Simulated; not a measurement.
# A series of single points on LiNbO2

System: LiNbO2 (P2₁, 8 atoms in the cell).
Method: DFT LDA, scalar-relativistic, plane waves, PAW, no spin polarisation.

The 7 runs differ only in the geometry, by a shift of atoms along one path in a fixed cell. The shift s is measured from run 4: Li1 moves along the Cartesian direction (−0.71, −0.71, 0.00), and Li2, O5, O6, O7 and O8 with it in fixed proportion. The structure derives from an entry of the Crystallography Open Database.

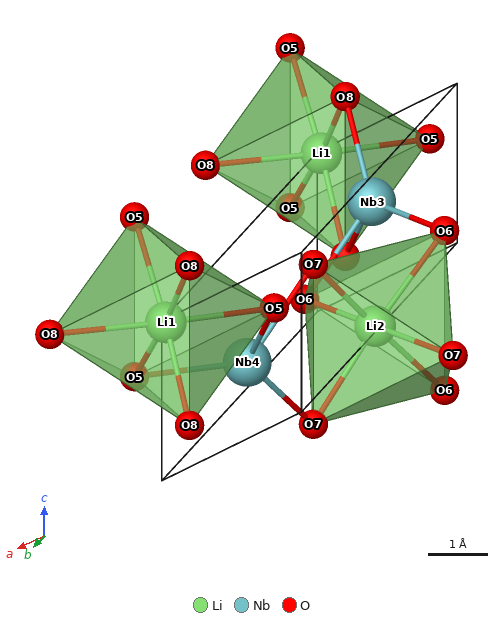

Figure 1. The structure of run 4 (polyhedral view of the cell of the calculation, set on other vectors, seen at an oblique angle; polyhedra are completed across the faces of the cell; atoms are numbered from 1 in the order of the input). An atom can appear more than once, as a periodic image.

## Input of run 4
```yaml
crystal:
  lattice:
    - [2.8704455714, 0.0, 0.0]
    - [-1.4352227857, 2.485878785, 0.0]
    - [0.0, 0.0, 10.2260098262]
  atoms:
    - { symbol: Li, position: [-0.0291423851, -0.0213337066, 0.0] }
    - { symbol: Li, position: [0.0291423851, 0.0213337066, 0.5] }
    - { symbol: Nb, position: [0.3333333333, 0.6666666667, 0.75] }
    - { symbol: Nb, position: [0.6666666667, 0.3333333333, 0.25] }
    - { symbol: O, position: [0.3313388773, 0.6652066235, 0.1222436714] }
    - { symbol: O, position: [0.6686611227, 0.3347933765, 0.6222436714] }
    - { symbol: O, position: [0.3353277894, 0.6681267098, 0.3777563286] }
    - { symbol: O, position: [0.6646722106, 0.3318732902, 0.8777563286] }
basis:
  ecutwfc: 420
kpoints:
  mp_grid: { grid: [12, 12, 4] }
hamiltonian:
  xc: lda
scf:
  occupations: { method: gaussian, width: 0.05 }
output:
  forces: true
  stress: true
  eigenvalues: true
```

Command:
```bash
dft run input.yaml --threads 2 --pin off --max-ram 5120MiB --backend cpu --events-out ev --progress --plain --runs-dir out
```

Run 2 differs from it as follows:
```diff
-    - { symbol: Li, position: [-0.0291423851, -0.0213337066, 0.0] }
-    - { symbol: Li, position: [0.0291423851, 0.0213337066, 0.5] }
+    - { symbol: Li, position: [0.0582847703, 0.0426674132, 0.0] }
+    - { symbol: Li, position: [-0.0582847703, -0.0426674132, 0.5] }
-    - { symbol: O, position: [0.3313388773, 0.6652066235, 0.1222436714] }
-    - { symbol: O, position: [0.6686611227, 0.3347933765, 0.6222436714] }
-    - { symbol: O, position: [0.3353277894, 0.6681267098, 0.3777563286] }
-    - { symbol: O, position: [0.6646722106, 0.3318732902, 0.8777563286] }
+    - { symbol: O, position: [0.3373222454, 0.669586753, 0.1222436714] }
+    - { symbol: O, position: [0.6626777546, 0.330413247, 0.6222436714] }
+    - { symbol: O, position: [0.3293444212, 0.6637465803, 0.3777563286] }
+    - { symbol: O, position: [0.6706555788, 0.3362534197, 0.8777563286] }
```

## Results, with one run withheld

| run | shift s of Li1 (Å) | free energy per atom, from the lowest run given (meV) | pressure (GPa) | gap on the mesh (eV) | force along the path (eV/Å) |
| --- | --- | --- | --- | --- | --- |
| 1 | −0.3750 | 15.76 | 1.28 | 1.67 | 0.916 |
| 2 | −0.2250 | ? | ? | ? | ? |
| 3 | −0.0375 | 0.00 | 0.00 | 1.67 | −0.099 |
| 4 | 0.0000 | 0.70 | 0.06 | 1.67 | −0.199 |
| 5 | 0.1125 | 5.73 | 0.48 | 1.67 | −0.524 |
| 6 | 0.1500 | 8.47 | 0.71 | 1.67 | −0.646 |
| 7 | 0.1875 | 11.80 | 0.97 | 1.67 | −0.776 |

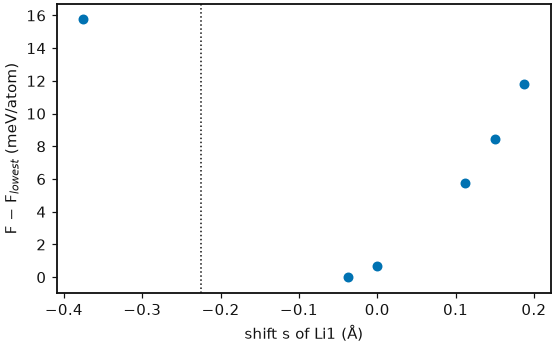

Figure 2. Free energy per atom of the runs given; the dotted line marks run 2.

What should run 2 give?

A cubic polynomial in the coordinate, fitted to the 6 runs given, misses them by at most 0.03 meV per atom. With x = s − 0.0063, it reads F = 0.8305 + 26.431 x + 182.77 x² + 28.233 x³ (meV per atom). At run 2 it gives 4.15 meV per atom, and the run itself gives 3.54. The slope of the fit gives a force −dF/ds of 0.429 eV/Å along the path (summed over the atoms that move), and the printed forces give 0.410 eV/Å. The fit has its minimum at s = −0.0673 Å. The fit misses that run by 0.61 meV per atom.

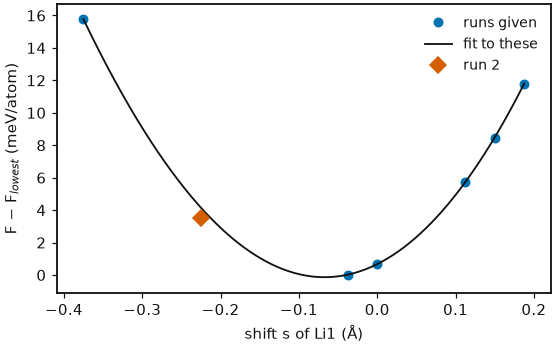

Figure 3. The fit and the withheld run.

## Output, shortened to warnings, some set-up lines, iterations and results (run 2)
```
Basis set: ecut = 420 eV, 1427 PW (Γ)
Symmetry: 2 space group operations
k-points: 222 of 576 (time reversal used)
Initial density: superposition of atomic densities (neutral atoms: chi_scale 0, normalization atom), corrected by the library's trained network
[...]
SCF iter   1: F=—  HF=-11519.896795 eV  |F-HF|=—  |Δ(HF+E_count)|=         —  Δρ=2.21e-2  dr2=2.85e-1  ethr=1.77e-3  ⟨swp⟩=6.8  Hψ=36164  notcnv=0  defer=2
SCF iter   2: F=—  HF=-11519.831647 eV  |F-HF|=—  |Δ(HF+E_count)|=   6.51e-2  Δρ=8.30e-3  dr2=4.25e-2  ethr=5.09e-4  ⟨swp⟩=2.0  Hψ=10828  notcnv=0  defer=668
SCF iter   3: F=—  HF=-11519.820923 eV  |F-HF|=—  |Δ(HF+E_count)|=   1.07e-2  Δρ=1.72e-3  dr2=1.56e-3  ethr=7.59e-5  ⟨swp⟩=2.0  Hψ=11049  notcnv=0  defer=691
SCF iter   4: F=—  HF=-11519.820623 eV  |F-HF|=—  |Δ(HF+E_count)|=   3.00e-4  Δρ=2.52e-4  dr2=2.88e-5  ethr=2.79e-6  ⟨swp⟩=2.2  Hψ=10058  notcnv=0  defer=691
SCF iter   5: F=—  HF=-11519.820624 eV  |F-HF|=—  |Δ(HF+E_count)|=   8.96e-7  Δρ=3.80e-5  dr2=6.79e-7  ethr=5.13e-8  ⟨swp⟩=2.2  Hψ=10696  notcnv=0  defer=691
SCF iter   6: F=-11519.820624 eV  HF=-11519.820624 eV  |F-HF|=3.53e-9  |Δ(HF+E_count)|=   9.84e-8  Δρ=5.85e-6  dr2=2.39e-8  ethr=1.79e-10  ⟨swp⟩=8.9  Hψ=33329  notcnv=0
SCF 1 converged in 6 iterations: F = -11519.820624 eV  dr2 = 2.39e-8
SCF converged after 6 iterations
Free energy (F): -11519.820624 eV
Harris-Foulkes:  -11519.820624 eV  (|F-HF|=3.53e-9)
Internal energy: -11519.820624 eV  (E = F + TS)
E sigma→0 (E₀):  -11519.820624 eV
Fermi energy:    14.814691 eV
--- Per-component energies (eV) ---
  E_band       = -301.371326
  E_kinetic    = 1546.122389
  E_local      = -3137.466590  (includes V_loc(G=0)·N_el)
  E_nonlocal   = 378.807275
  E_hartree    = 1068.560145
  E_xc         = -666.844865
  E_vxc        = -834.747022  (∫ρ·V_xc dr)
  E_paw        = -6555.458983  (= ΣΔE_a)
  E_vpaw       = -391.222120  (= ΣTr[D̂ρ^β])
  E_aug_tail   = 0.010234  (compensation charges beyond the density's cutoff)
  E_ewald      = -4154.789303
  E_core_change = 1.239075  (= ΣΔE_core)
  E_smearing   = -0.000000  (= −TS)
  E_closure    = -0.000000  (closes the sum)
  Σ components = -11519.820624   (vs F -11519.820624, Δ=0.00e0)
--- Forces (eV/Å), atoms counted from 1 ---
  atom   1  Li    -0.14261478    -0.14251780     0.00826635
  atom   2  Li     0.14261478     0.14251780     0.00826635
  atom   3  Nb    -0.00739555     0.00000260     0.00116931
  atom   4  Nb     0.00739555    -0.00000260     0.00116931
  atom   5  O     -0.04438219    -0.01853974     0.03145858
  atom   6  O      0.04438219     0.01853974     0.03145858
  atom   7  O     -0.00763326     0.01830719    -0.04089434
  atom   8  O      0.00763326    -0.01830719    -0.04089434
  max |Σ_I F_I| component: 1.86e-7 eV/Å
--- Stress (GPa, compression-positive) ---
        0.246657       0.167545       0.000000
        0.167545       0.240659      -0.000000
        0.000000      -0.000000       0.416771
  P = ⅓ Tr σ = 0.3014 GPa (3.014 kbar)
```

Time and hardware: 7 timed runs behind this (LDA single point; inputs of 8 atoms) took 14 to 18 s of wall time each (median 16 s), on 2 threads of virtual AMD Turin (Zen 5). The hosts were shared with other jobs. The program was a development build.
